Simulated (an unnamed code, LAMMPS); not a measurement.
# Settings and their price: aqueous N(CH3)4+ and HSO4-, 3.7 mol of salt per kg of water at 300 K (204 atoms)

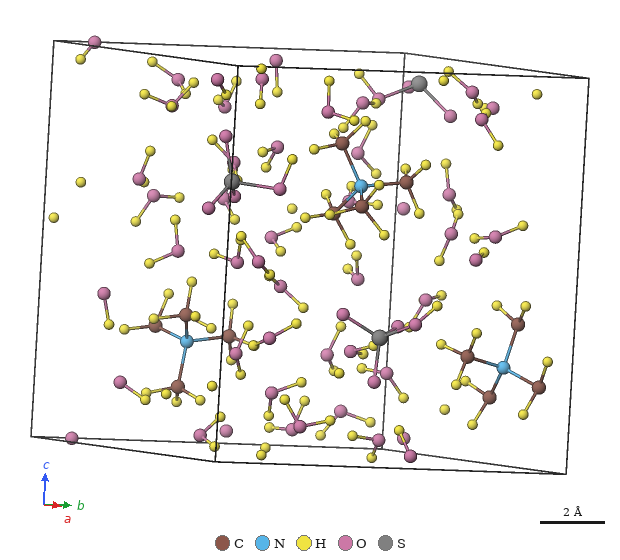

The cell (carbon brown, nitrogen blue, hydrogen yellow, oxygen pink, sulfur grey). Bonds to atoms that aren't drawn are left out. Some periodic images of atoms are drawn too.

Density of this cell: 1.12 g/cm³. The cell holds 204 atoms: 12 C, 3 N, 129 H, 57 O and 3 S. Its edges and angles: a = 12.541 Å, b = 12.541 Å, c = 12.541 Å, α = 90.0°, β = 90.0°, γ = 90.0°. 45 H2O, 3 N(CH3)4+, 3 HSO4- placed at random, at 1.11 g/cm³; overlaps pushed apart, then 10 ps at 420 K with MMFF94 bonds, angles, torsions, charges and radii (Halgren, J. Comput. Chem. 17, 490 (1996)) in harmonic and 12-6 forms; SPC/E water (Berendsen, Grigera and Straatsma, J. Phys. Chem. 91, 6269 (1987)). Snapshot after 20 ps at 300 K and fixed volume.

Geometry: as in the input.

Reference run: Kohn-Sham DFT, PBE+D3(BJ), PAW (set soft_2), plane waves (unnamed code), cutoff 420 eV, Γ point, fixed occupations.

* r.m.s. force component: 0.6775 eV/Å
* pressure: -0.2944 GPa
* gap (highest filled to lowest empty level): 4.519 eV
* SCF cycles: 9
* time: 15 s on 8 threads of Intel Xeon Platinum 8488C (Sapphire Rapids), shared host

**Question.** The same geometry is run again with each of these changes. How far do the results move, and how long does each run take?
- support functions medium
- dispersion D3(BJ)+ATM
- support functions high
- own harder PAW set (930 eV)
- cutoff 350 eV
- cutoff 250 eV
- functional revPBE+D3(BJ)
- functional LDA (no dispersion)

Differences are against the plane-wave reference (Kohn-Sham DFT, PBE+D3(BJ), PAW (set soft_2), plane waves), whose r.m.s. force component is 0.678 eV/Å. Energies are set beside the reference only for runs with its functional, potentials and electron count. The program adds a Pulay correction for the finite basis to its stress, so pressure follows the cutoff otherwise than in a code without one. Times are for 8 threads of Intel Xeon Platinum 8488C (Sapphire Rapids), shared host. The reference's time includes ELF and grids, which some other runs skip.

```tsv
run	Δ force, r.m.s. (meV/Å)	share of r.m.s. force (%)	Δ energy (meV/atom)	Δ pressure (GPa)	Δ gap (eV)	cycles	time	host memory (GiB)
reference	-	-	-	-	-	9	15 s	3.0
support functions medium	10.7	1.59	-5.34	-0.066	5.0e-4	13	79 s	3.8
dispersion D3(BJ)+ATM	0.28	0.0413	-	0.0635	0	9	15 s	3.0
support functions high	10.6	1.56	-5.41	-0.0683	8.0e-4	19	5.2 min	13
own harder PAW set (930 eV)	10.4	1.53	-	-0.0459	0.0051	12	47 s	9.1
cutoff 350 eV	15.3	2.26	34.9	0.0755	-0.0099	9	10 s	2.4
cutoff 250 eV	178	26.3	614	-0.227	-0.153	10	7.7 s	1.7
functional revPBE+D3(BJ)	58.9	8.70	-	0.327	0.223	9	14 s	3.0
functional LDA (no dispersion)	223	32.9	-	-1.58	-0.248	10	13 s	2.8
```

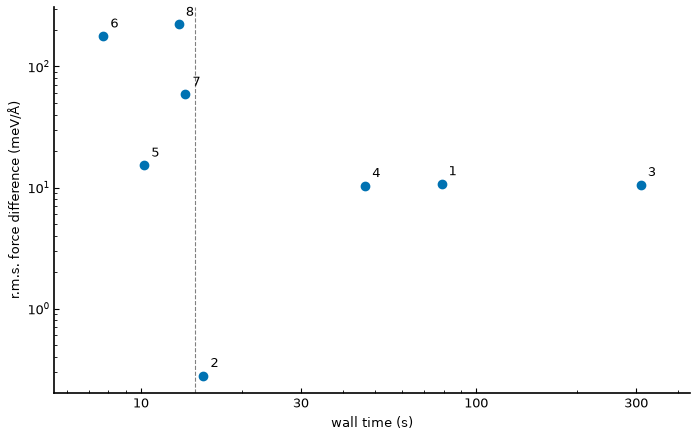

Force difference from the reference against wall time; the dashed line marks the reference's time. Points: 1 support functions medium; 2 dispersion D3(BJ)+ATM; 3 support functions high; 4 own harder PAW set (930 eV); 5 cutoff 350 eV; 6 cutoff 250 eV; 7 functional revPBE+D3(BJ); 8 functional LDA (no dispersion).

Among the changes of functional, dispersion, potentials or spin set against this reference, functional LDA (no dispersion) moves the forces most, by 223 meV/Å r.m.s. (33 %). Among numerical settings the force difference runs from 11 meV/Å (support functions high) to 178 meV/Å (cutoff 250 eV). At 204 atoms the fastest of the runs at a preset level, support functions medium, takes roughly 5.4 times the time of plane waves (whose run also made extra analyses, so the like-for-like ratio is larger), in 13 SCF cycles against 9. In energy the support functions at preset levels lie below plane waves at 420 eV. Their grid holds more waves than that cutoff, so part of the difference is likely the reference's own basis error. 

[Logs are printed without paths, hosts, clocks, repeated set-up lines and the standing remarks that a program may print on its own settings, such as how far it seeks lower states.]

[Hosts, paths, dates, database ids (printed as entryN), source tags and the programs' standing remarks are cut or masked in the printed files.]

[The MMFF94 radii named for the starting cell were scaled by 0.96; in molecules described by MMFF94, hydrogen bound to N, O or S took a small fixed 12-6 site in their place.]
